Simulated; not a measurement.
# GdNbO4 (C2/c): the equilibrium volume, part 2 of 2

At what volume is GdNbO4 (C2/c) free of pressure?

DFT PBE+U (U_eff = 4 eV on Gd 4f), scalar-relativistic, plane waves, PAW. Earlier steps stand in the parts before.

## (3) Relaxing cell and atoms

input.yaml reads:

```yaml
crystal:
  lattice:
    - [3.59386497, -5.58640546, 0.0]
    - [3.59386497, 5.58640546, 0.0]
    - [-3.42112253, 0.0, 3.86859964]
  atoms:
    - { symbol: Gd, position: [0.12887701, 0.87112299, 0.75], spin: 7.55 }
    - { symbol: Gd, position: [0.87112299, 0.12887701, 0.25], spin: 7.55 }
    - { symbol: Nb, position: [0.60640127, 0.39359873, 0.75] }
    - { symbol: Nb, position: [0.39359873, 0.60640127, 0.25] }
    - { symbol: O, position: [0.28670314, 0.22317177, 0.29782721] }
    - { symbol: O, position: [0.77682823, 0.71329686, 0.20217279] }
    - { symbol: O, position: [0.71329686, 0.77682823, 0.70217279] }
    - { symbol: O, position: [0.22317177, 0.28670314, 0.79782721] }
    - { symbol: O, position: [0.8687769, 0.44816558, 0.66153376] }
    - { symbol: O, position: [0.55183442, 0.1312231, 0.83846624] }
    - { symbol: O, position: [0.1312231, 0.55183442, 0.33846624] }
    - { symbol: O, position: [0.44816558, 0.8687769, 0.16153376] }
basis:
  ecutwfc: 420
kpoints:
  mp_grid: { grid: [6, 6, 6] }
hamiltonian:
  xc: pbe
  hubbard: { sites: [{ species: Gd, l: f, u_eff: 4.0 }] }
scf:
  occupations: { method: gaussian, width: 0.02 }
  lower_state_search: "off"
output:
  forces: true
  stress: true
  eigenvalues: true
  populations: true
  hubbard: { sites: [{ species: Gd, l: f }] }
magnetization:
  spin_polarized: true
relax:
  adjacent_minimum: "off"
  f_tol: 0.005
  max_steps: 80
  cell: { stress_tol: 0.05 }
```

Run with:

```sh
> dft run input.yaml --threads 8 --pin off --max-ram 14336MiB --backend cpu --events-out ev --progress --plain --runs-dir out
```

Log:

```text
Warning: RAYON_NUM_THREADS=8 ignored (pool sized by the plan → 8); use --threads N
Gd: projections on atomic orbitals take those of the free atom [Kr 4d10] 4f7 5s2 5p6 5d1 6s2, of charge +0.00 (hamiltonian.pseudopotentials.projection_atoms); the dataset's partial waves leave at most 2.5e-4 of an orbital's norm unspanned inside its sphere
Nb: projections on atomic orbitals take those of the free atom [Ar 3d10] 4s2 4p6 4d4 5s1, of charge +0.00 (hamiltonian.pseudopotentials.projection_atoms); the dataset's partial waves leave at most 4.9e-6 of an orbital's norm unspanned inside its sphere
O: projections on atomic orbitals take those of the free atom [He] 2s2 2p4, of charge +0.00 (hamiltonian.pseudopotentials.projection_atoms); the dataset's partial waves leave at most 1.9e-8 of an orbital's norm unspanned inside its sphere
Engine: dft, x86_64-unknown-linux-gnu
Pseudopotentials: kind: paw
Pseudopotential: Gd, paw, valence charge 18, recommended cutoff 420 eV (normal), Gd.paw
Pseudopotential: Nb, paw, valence charge 13, recommended cutoff 420 eV (normal), Nb.paw
Pseudopotential: O, paw, valence charge 6, recommended cutoff 420 eV (normal), O.paw
Functional definition: PBE
  parameter kappa = 0.804
  parameter beta = 0.06672455060314922
  exchange = pbe_x(kappa = kappa, mu = beta*pi^2/3)
  correlation = pbe_c(beta = beta)
Crystal: 12 atoms, lattice volume = 155.338 Å³
Basis set: ecut = 420 eV, 3029 PW (Γ), exchange–correlation on 90×90×72 points (8 copies of the dense FFT grid, shifted against one another)
Bands: 76, of which v1, the nominal top of the filled ones, is band 55 counted from 1 (54 counted from 0)
Symmetry: 4 space group operations
Space group: C2/c (ITA 15), of the structure as read, at distance tolerance 5.4e-5 Å
Magnetic group: BNS 15.85 (UNI 92), of the structure as read, at distance tolerance 5.4e-5 Å
k-points: 68 of 216
Non-local potential: Gd, projectors of the file, l = 0: 3, l = 1: 2, l = 2: 2, l = 3: 3
Non-local potential: Nb, projectors of the file, l = 0: 3, l = 1: 2, l = 2: 2, l = 3: 1
Non-local potential: O, projectors of the file, l = 0: 2, l = 1: 2, l = 2: 1
PAW form: soft (Blöchl's): semilocal exchange-correlation on the pseudo side does not see the compensation charge
PAW one-centre angular grid: Gd, 590 points (default); XC on 64 Gauss nodes
PAW one-centre angular grid: Nb, 590 points (default); XC on 64 Gauss nodes
PAW one-centre angular grid: O, 110 points (default); XC on 64 Gauss nodes
Initial density: superposition of atomic densities (chi_scale 0.1, normalization cell, long waves kept (reshape's long-wave potential 0.01 eV rms))
Starting moments: Σ|m| = 15.1 μB on 2 of 12 sites
Initial wavefunctions: pseudopotential atomic-orbital guess
Functional: x = pbe(κ = 0.804, μ = 0.2195149727645171), c = pbe(β = 0.06672455060314922)
SCF iter   1: F=—  HF=-32323.895264 eV  |F-HF|=—  |Δ(HF+E_count)|=         —  Δρ=1.67e-1 (↑1.67e-1 ↓1.50e-1)  dr2=2.54e1  dr2_m=3.31e1  M=14.000 μB ∫|m|=14.130 μB  β_m=1.00  ethr=3.10e-3  ⟨swp⟩=6.0  Hψ=37137  notcnv=0  defer=85
preconditioner: auto → Resta (q_TF=auto, 2.576 Å⁻¹)  ε∞=5.2  [insulator: Δε(μ)=0.702 eV  Ē_g=14.661 eV  σ=0.020 eV  W_gap=1.00  n_scr=36 (ndim 8)  ℏωp=30.1 eV  f_vac=0.000  D(μ)=0.00/eV (n_scr^D=0)  ε∞_Penn≈5.2]
spin=Collinear: Resta preconditioning applied to the charge; magnetization (m = ρ↑ − ρ↓) channel mixes plain (no charge-response kernel on spin).
SCF iter   2: F=—  HF=-32316.628994 eV  |F-HF|=—  |Δ(HF+E_count)|=    7.27e0  Δρ=3.83e-2 (↑3.71e-2 ↓3.83e-2)  dr2=6.64e0  dr2_m=1.05e0  M=14.000 μB ∫|m|=14.102 μB  β_m=1.00  ethr=3.10e-3  ⟨swp⟩=3.5  Hψ=23507  notcnv=0  defer=1156
SCF iter   3: F=—  HF=-32319.255563 eV  |F-HF|=—  |Δ(HF+E_count)|=    2.63e0  Δρ=1.65e-2 (↑1.65e-2 ↓1.49e-2)  dr2=9.76e-1  dr2_m=2.24e-2  M=14.000 μB ∫|m|=14.087 μB  β_m=1.00  ethr=3.10e-3  ⟨swp⟩=3.2  Hψ=18505  notcnv=0  defer=1267
SCF iter   4: F=—  HF=-32322.690968 eV  |F-HF|=—  |Δ(HF+E_count)|=    3.44e0  Δρ=9.46e-3 (↑9.46e-3 ↓8.24e-3)  dr2=3.40e-1  dr2_m=3.99e-3  M=14.000 μB ∫|m|=14.101 μB  β_m=1.00  ethr=8.87e-4  ⟨swp⟩=2.7  Hψ=19587  notcnv=0  defer=1199
SCF iter   5: F=—  HF=-32324.416066 eV  |F-HF|=—  |Δ(HF+E_count)|=    1.73e0  Δρ=3.59e-3 (↑3.59e-3 ↓3.20e-3)  dr2=7.81e-2  dr2_m=8.35e-4  M=14.000 μB ∫|m|=14.117 μB  β_m=0.30  ethr=3.10e-4  ⟨swp⟩=3.2  Hψ=21839  notcnv=0  defer=1167
Mixer restart at iter 5: flushing history
spin-set hold released at iteration 5 (site moments contracting): the magnetisation degrees of freedom join the quasi-Newton model from the next iteration; the mixer history was flushed
SCF iter   6: F=—  HF=-32325.204742 eV  |F-HF|=—  |Δ(HF+E_count)|=   7.89e-1  Δρ=2.67e-3 (↑2.67e-3 ↓2.09e-3)  dr2=3.79e-2  dr2_m=1.37e-3  M=14.000 μB ∫|m|=14.118 μB  β_m=0.65  ethr=7.10e-5  ⟨swp⟩=2.7  Hψ=19244  notcnv=0  defer=1151
SCF iter   7: F=—  HF=-32325.993137 eV  |F-HF|=—  |Δ(HF+E_count)|=   7.88e-1  Δρ=2.15e-3 (↑2.15e-3 ↓1.37e-3)  dr2=1.59e-2  dr2_m=1.23e-3  M=14.000 μB ∫|m|=14.125 μB  β_m=0.59  ethr=3.45e-5  ⟨swp⟩=3.9  Hψ=21737  notcnv=0  defer=1135
SCF iter   8: F=—  HF=-32325.990185 eV  |F-HF|=—  |Δ(HF+E_count)|=   2.95e-3  Δρ=8.49e-4 (↑8.49e-4 ↓5.95e-4)  dr2=2.03e-3  dr2_m=2.86e-4  M=14.000 μB ∫|m|=14.125 μB  β_m=0.73  ethr=1.45e-5  ⟨swp⟩=2.7  Hψ=17283  notcnv=0  defer=1127
SCF iter   9: F=—  HF=-32325.991439 eV  |F-HF|=—  |Δ(HF+E_count)|=   1.25e-3  Δρ=2.87e-4 (↑2.77e-4 ↓2.87e-4)  dr2=6.72e-4  dr2_m=1.65e-5  M=14.000 μB ∫|m|=14.127 μB  β_m=0.86  ethr=1.85e-6  ⟨swp⟩=2.1  Hψ=14985  notcnv=0  defer=1127
SCF iter  10: F=—  HF=-32325.991980 eV  |F-HF|=—  |Δ(HF+E_count)|=   5.41e-4  Δρ=2.12e-4 (↑2.12e-4 ↓1.59e-4)  dr2=2.24e-4  dr2_m=3.81e-6  M=14.000 μB ∫|m|=14.128 μB  β_m=0.72  ethr=6.11e-7  ⟨swp⟩=2.0  Hψ=16307  notcnv=0  defer=1127
SCF iter  11: F=—  HF=-32325.991972 eV  |F-HF|=—  |Δ(HF+E_count)|=   8.67e-6  Δρ=5.91e-5 (↑5.91e-5 ↓5.00e-5)  dr2=2.63e-5  dr2_m=5.69e-7  M=14.000 μB ∫|m|=14.128 μB  β_m=0.86  ethr=2.03e-7  ⟨swp⟩=2.0  Hψ=17776  notcnv=0  defer=1127
SCF iter  12: F=—  HF=-32325.991948 eV  |F-HF|=—  |Δ(HF+E_count)|=   2.39e-5  Δρ=5.11e-5 (↑5.11e-5 ↓4.94e-5)  dr2=1.42e-5  dr2_m=3.74e-8  M=14.000 μB ∫|m|=14.128 μB  β_m=0.66  ethr=2.39e-8  ⟨swp⟩=2.0  Hψ=15394  notcnv=0  defer=1127
SCF iter  13: F=—  HF=-32325.991946 eV  |F-HF|=—  |Δ(HF+E_count)|=   1.93e-6  Δρ=6.13e-6 (↑5.88e-6 ↓6.13e-6)  dr2=2.14e-7  dr2_m=6.11e-9  M=14.000 μB ∫|m|=14.128 μB  β_m=0.83  ethr=1.29e-8  ⟨swp⟩=2.0  Hψ=14434  notcnv=0  defer=1127
SCF iter  14: F=-32325.991946 eV  HF=-32325.991946 eV  |F-HF|=1.10e-8  |Δ(HF+E_count)|=   4.69e-7  Δρ=2.28e-6 (↑1.63e-6 ↓2.28e-6)  dr2=3.12e-8  dr2_m=7.85e-10  M=14.000 μB ∫|m|=14.128 μB  ethr=9.09e-11  ⟨swp⟩=12.9  Hψ=52422  notcnv=0
SCF 1 converged in 14 iterations: F = -32325.991946 eV  dr2 = 3.12e-8
relax step   1: F+E_penalty+E_count = -32325.99194613 eV  Δ(F+E_penalty+E_count) = +0.000e0 eV  max|allowed force component| = 5.271e-1 eV/Å  Δτ_max = 0.0000 Å  P = -1.703 GPa  Ω = 155.338 Å³  (14 SCF iters, dr2 threshold 1.00e-7 eV, accepted)
[... from here on, the SCF cycles and remarks between the steps are left out, and one step in 2 is shown ...]
relax step   2: F+E_penalty+E_count = -32326.03460488 eV  Δ(F+E_penalty+E_count) = -4.266e-2 eV  max|allowed force component| = 1.112e-1 eV/Å  Δτ_max = 0.0413 Å  P = -0.845 GPa  Ω = 156.783 Å³  energy of the carried Pulay correction = -5.502e-3 eV  (8 SCF iters, dr2 threshold 1.20e-6 eV, accepted)
relax step   4: F+E_penalty+E_count = -32326.04751862 eV  Δ(F+E_penalty+E_count) = -2.696e-3 eV  max|allowed force component| = 4.756e-2 eV/Å  Δτ_max = 0.0048 Å  P = +0.086 GPa  Ω = 155.974 Å³  energy of the carried Pulay correction = -2.428e-3 eV  (5 SCF iters, dr2 threshold 8.05e-7 eV, accepted)
relax step   6: F+E_penalty+E_count = -32326.05077411 eV  Δ(F+E_penalty+E_count) = -7.718e-4 eV  max|allowed force component| = 7.033e-2 eV/Å  Δτ_max = 0.0178 Å  P = -0.026 GPa  Ω = 156.559 Å³  energy of the carried Pulay correction = -4.653e-3 eV  (7 SCF iters, dr2 threshold 2.83e-7 eV, accepted)
relax step   8: F+E_penalty+E_count = -32326.05161099 eV  Δ(F+E_penalty+E_count) = +5.547e-4 eV  max|allowed force component| = 8.744e-3 eV/Å  Δτ_max = 0.0046 Å  P = -0.049 GPa  Ω = 156.648 Å³  energy of the carried Pulay correction = -4.990e-3 eV  (6 SCF iters, dr2 threshold 8.14e-8 eV, accepted)
relax step  10: F+E_penalty+E_count = -32326.05164009 eV  Δ(F+E_penalty+E_count) = -2.911e-5 eV  max|allowed force component| = 2.104e-3 eV/Å  Δτ_max = 0.0010 Å  P = -0.009 GPa  Ω = 156.648 Å³  energy of the carried Pulay correction = -4.990e-3 eV  (8 SCF iters, accepted)
relax step  12: F+E_penalty+E_count = -32326.05697926 eV  Δ(F+E_penalty+E_count) = +4.825e-4 eV  max|allowed force component| = 8.817e-3 eV/Å  Δτ_max = 0.0051 Å  P = -0.045 GPa  Ω = 156.807 Å³  energy of the carried Pulay correction = -6.047e-4 eV  (7 SCF iters, dr2 threshold 2.31e-8 eV, accepted)
relax step  14: F+E_penalty+E_count = -32326.05706097 eV  Δ(F+E_penalty+E_count) = -8.172e-5 eV  max|allowed force component| = 1.997e-3 eV/Å  Δτ_max = 0.0014 Å  P = -0.003 GPa  Ω = 156.790 Å³  energy of the carried Pulay correction = -5.395e-4 eV  (9 SCF iters, accepted)
relax step  15: F+E_penalty+E_count = -32326.05754766 eV  Δ(F+E_penalty+E_count) = -4.867e-4 eV  max|allowed force component| = 1.990e-3 eV/Å  Δτ_max = 0.0000 Å  P = -0.001 GPa  Ω = 156.790 Å³  stress off target by 1.15e-2 GPa  SCF on the basis re-selected at this cell (its energy is not comparable with the rows above)  (5 SCF iters)
[... 1 line left out ...]
SCF converged after 5 iterations
Magnetization: 14.0000 μB (62.0000 up, 48.0000 down)
Absolute magnetization: 14.1324 μB (∫|ρ↑−ρ↓|, with the PAW one-centre terms)
Spin contamination: 0.0137 ħ² per cell (⟨S²⟩ above its minimum at these occupations)
Per-site moments (μB) at R_I (Å): [(6.873911789151805, 0.9816566031712192), (6.873911789151806, 0.9816566031712195), (0.001444941629743878, 0.7678086756049453), (0.001444941629743684, 0.7678086756049447), (-0.006965619988851016, 0.7894991531742733), (-0.006965619988849543, 0.7894991531742733), (-0.006965619988848647, 0.7894991531742735), (-0.006965619988850271, 0.7894991531742732), (-0.007614764844746761, 0.7678086756049454), (-0.007614764844747319, 0.7678086756049453), (-0.007614764844746631, 0.7678086756049454), (-0.0076147648447466, 0.7678086756049447)]
Free energy (F): -32326.057548 eV
Harris-Foulkes:  -32326.057548 eV  (|F-HF|=1.82e-11)
Internal energy: -32326.057548 eV  (E = F + TS)
E sigma→0 (E₀):  -32326.057548 eV
Fermi energy:    11.682041 eV
--- Per-component energies (eV) ---
  E_band       = -313.183894
  E_kinetic    = 2997.518552
  E_local      = -8270.914628  (includes V_loc(G=0)·N_el)
  E_nonlocal   = 1188.201583
  E_hartree    = 3095.908011
  E_xc         = -1412.620406
  E_vxc        = -1690.539058  (∫ρ·V_xc dr)
  E_hubbard    = 0.232784  (on-site DFT+U / exact-exchange correction)
  E_vhub       = -27.733992  (the Hubbard potential's part of the band-sum identity)
  E_paw        = -20304.805092  (= ΣΔE_a)
  E_vpaw       = -701.552105  (= ΣTr[D̂ρ^β])
  E_aug_tail   = 0.019705  (compensation charges beyond the density's cutoff)
  E_ewald      = -9619.598056
  E_smearing   = -0.000000  (= −TS)
  E_closure    = 0.000000  (closes the sum)
  Σ components = -32326.057548   (vs F -32326.057548, Δ=0.00e0)
--- Forces (eV/Å), atoms counted from 1 ---
  atom   1  Gd    -0.00000000     0.00022566     0.00000000
  atom   2  Gd     0.00000000    -0.00022566    -0.00000000
  atom   3  Nb    -0.00000000    -0.00198956    -0.00000000
  atom   4  Nb     0.00000000     0.00198956     0.00000000
  atom   5  O      0.00017355    -0.00040137     0.00021319
  atom   6  O     -0.00017355    -0.00040137    -0.00021319
  atom   7  O     -0.00017355     0.00040137    -0.00021319
  atom   8  O      0.00017355     0.00040137     0.00021319
  atom   9  O     -0.00058228     0.00086505     0.00027568
  atom  10  O      0.00058228     0.00086505    -0.00027568
  atom  11  O      0.00058228    -0.00086505    -0.00027568
  atom  12  O     -0.00058228    -0.00086505     0.00027568
  max |Σ_I F_I| component: 0.00e0 eV/Å
--- Stress (GPa, compression-positive) ---
        0.006172       0.000000      -0.005000
        0.000000       0.002094       0.000000
       -0.005000       0.000000      -0.010135
  P = ⅓ Tr σ = -0.0006 GPa (-0.006 kbar)
--- Band table (eV; the first three rows and the last of 136) ---
[... 4 lines left out ...]
Occupation matrices written to <dir>
--- Relaxed structure (13 steps of the walk, 11 accepted, 2 SCFs on fresh bases) ---
  F+E_penalty+E_count = -32326.05754766 eV   max|allowed force component| = 1.990e-3 eV/Å   (the final SCF, on the basis selected at the relaxed cell)
  cell:  # Å, volume = 156.7897 Å³
    - [3.626197817356784, -5.63043614369344, -0.013805694940415107]
    - [3.626197817356784, 5.63043614369344, -0.013805694940415107]
    - [-3.4667623468537156, -2.458442143412515e-18, 3.8528707344707467]
  atoms:
    - { symbol: Gd, position: [0.12768168639902777, 0.8723183136009722, 0.75] }
    - { symbol: Gd, position: [0.8723183136009723, 0.12768168639902783, 0.25] }
    - { symbol: Nb, position: [0.6101202195219184, 0.38987978047808153, 0.75] }
    - { symbol: Nb, position: [0.3898797804780816, 0.6101202195219184, 0.25] }
    - { symbol: O, position: [0.28642933409998217, 0.21846020987124468, 0.30960393543203274] }
    - { symbol: O, position: [0.7815397901287555, 0.713570665900018, 0.1903960645679673] }
    - { symbol: O, position: [0.7135706659000178, 0.7815397901287553, 0.6903960645679674] }
    - { symbol: O, position: [0.21846020987124465, 0.28642933409998217, 0.8096039354320328] }
    - { symbol: O, position: [0.8656973801825184, 0.4487019496038447, 0.6595644925306635] }
    - { symbol: O, position: [0.5512980503961554, 0.13430261981748154, 0.8404355074693366] }
    - { symbol: O, position: [0.13430261981748154, 0.5512980503961554, 0.3404355074693365] }
    - { symbol: O, position: [0.4487019496038443, 0.8656973801825182, 0.15956449253066343] }
--- Löwdin populations: 12 sites ---
  site symbol       q [e]    m [muB]
     0     Gd     16.8990     7.0073
     1     Gd     16.8990     7.0073
     2     Nb     11.4820     0.0024
     3     Nb     11.4820     0.0024
     4      O      6.6329    -0.0031
     5      O      6.6329    -0.0031
     6      O      6.6329    -0.0031
     7      O      6.6329    -0.0031
     8      O      6.5800    -0.0038
     9      O      6.5800    -0.0038
    10      O      6.5800    -0.0038
    11      O      6.5800    -0.0038
  spilling = 0.003510 (of n_electrons = 110.000000)
--- Occupation matrices: 2 shells (run DFT+U table (all-electron-ortho-atomic); ε = 2.29e-5) ---
  Gd0 f_4F: site group C2 (2)
  Gd0 f_4F up     Tr n = 6.9956  λ = 0.999 0.999 0.999 0.999 0.999 1.000 1.000  [yz2 0.60 A(1.00) | 2× y(3x2-y2) 0.29 A(0.50) | 2× z(x2-y2) 0.38 B(1.00) | xz2 0.67 B(1.00) | xyz 0.93 A(1.00)]
  Gd0 f_4F dn     Tr n = 0.0543  λ = 0.004 0.006 0.006 0.007 0.007 0.008 0.016  [xyz 0.91 A(1.00) | xz2 0.60 B(1.00) | y(3x2-y2) 0.54 A(1.00) | z3 0.33 B(1.00) | z(x2-y2) 0.77 B(1.00) | x(x2-3y2) 0.52 B(1.00) | yz2 0.56 A(1.00)]
  Gd1 f_4F: site group C2 (2)
  Gd1 f_4F up     Tr n = 6.9956  λ = 0.999 0.999 0.999 0.999 0.999 1.000 1.000  [yz2 0.60 A(1.00) | 2× y(3x2-y2) 0.29 A(0.50) | 2× z(x2-y2) 0.38 B(1.00) | xz2 0.67 B(1.00) | xyz 0.93 A(1.00)]
  Gd1 f_4F dn     Tr n = 0.0543  λ = 0.004 0.006 0.006 0.007 0.007 0.008 0.016  [xyz 0.91 A(1.00) | xz2 0.60 B(1.00) | y(3x2-y2) 0.54 A(1.00) | z3 0.33 B(1.00) | z(x2-y2) 0.77 B(1.00) | x(x2-3y2) 0.52 B(1.00) | yz2 0.56 A(1.00)]
  Tr n, λ and their labels are of the run-group-symmetrised matrices; stabiliser: 4 of 8 elements of G0×{1,Θ} (closed), max defect 3.7e-15 at τ = 4.9e-6
```

Wall time 2.1 min (8 threads of Intel Xeon 6975P-C (Granite Rapids), shared host); peak memory 2 GiB.

The steps of the relaxation:

```tsv
step	energy from step 1 (meV/atom)	largest force component (eV/Å)	pressure (GPa)	volume (Å³/atom)
1	0.0	0.527	-1.70	12.945
2	-3.6	0.111	-0.84	13.065
3	-4.4	0.055	0.05	13.001
4	-4.6	0.048	0.09	12.998
5	-4.8	0.067	-0.04	13.024
6	-4.9	0.070	-0.03	13.047
7	-5.0	0.015	0.13	13.038
8	-5.0	0.009	-0.05	13.054
9	-5.0	0.007	0.05	13.054
10	-5.0	0.002	-0.01	13.054
11	-5.5	0.002	0.05	13.054
12	-5.4	0.009	-0.05	13.067
13	-5.4	0.010	0.06	13.065
14	-5.4	0.002	0.00	13.066
15	-5.5	0.002	0.00	13.066
```

Step 1 is the start. Steps 9, 13 were tried and not accepted. Step 11 repeats a cell on a basis chosen anew, so the energy can jump there without a move. Step 15 repeats the geometry before it on a plane-wave basis chosen anew for the final cell, which leaves the energy as it was.

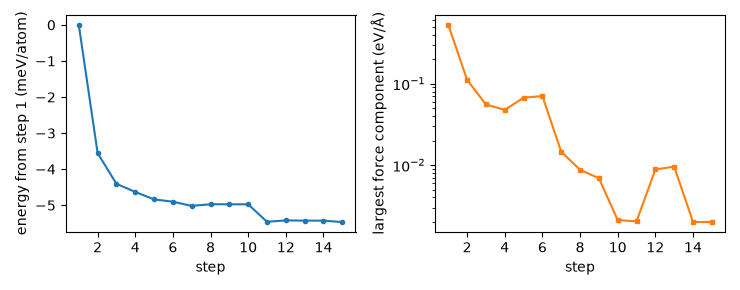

Energy and largest force along the relaxation.

Read off: volume 13.066 Å³/atom, pressure 0.00 GPa, gap on the mesh 3.69 eV, spin moments in the atoms' spheres Gd 6.87 μB.

## (4) The cell, before and after

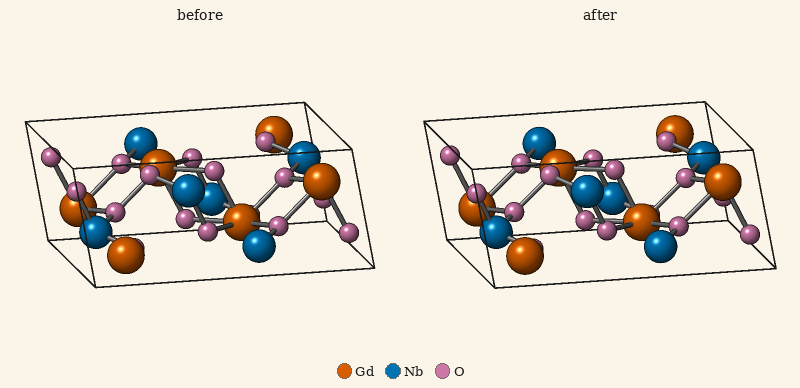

Before and after, drawn at the same scale. Drawn in the start's conventional cell.

The cell before and after:

| cell as typed | before | after | change |
| --- | --- | --- | --- |
| a (Å) | 6.643 | 6.697 | +0.8 % |
| b (Å) | 6.643 | 6.697 | +0.8 % |
| c (Å) | 5.164 | 5.183 | +0.4 % |
| α (°) | 111.00 | 111.33 | +0.32° |
| β (°) | 111.00 | 111.33 | +0.32° |
| γ (°) | 114.49 | 114.43 | -0.06° |
| volume (Å³/atom) | 12.945 | 13.066 | +0.9 % |
| shortest distance (Å) | 1.882 | 1.861 | -1.1 % |
| space group | C2/c | C2/c | same |

## (5) Results

This closing draws on all 2 parts. Changes of volume or cell count from the first structure of part 1.

| quantity | value |
| --- | --- |
| volume | 13.066 Å³/atom |
| pressure | 0.00 GPa |
| conventional cell | a = 7.252 Å, b = 11.261 Å, c = 5.183 Å, α = 90.00°, β = 132.20°, γ = 90.00° |
| gap on the mesh | 3.69 eV |
| spin moments in spheres | Gd 6.87 μB |

From the first run shown, the volume went from 12.94 to 13.07 Å³/atom (+0.9 %) in 2 runs, where the pressure is zero within 0.01 GPa. Open d and f shells can converge to several self-consistent states; these numbers belong to the ones reached here. Spin–orbit coupling is left out, though the cell holds Gd; it splits the 4f levels.
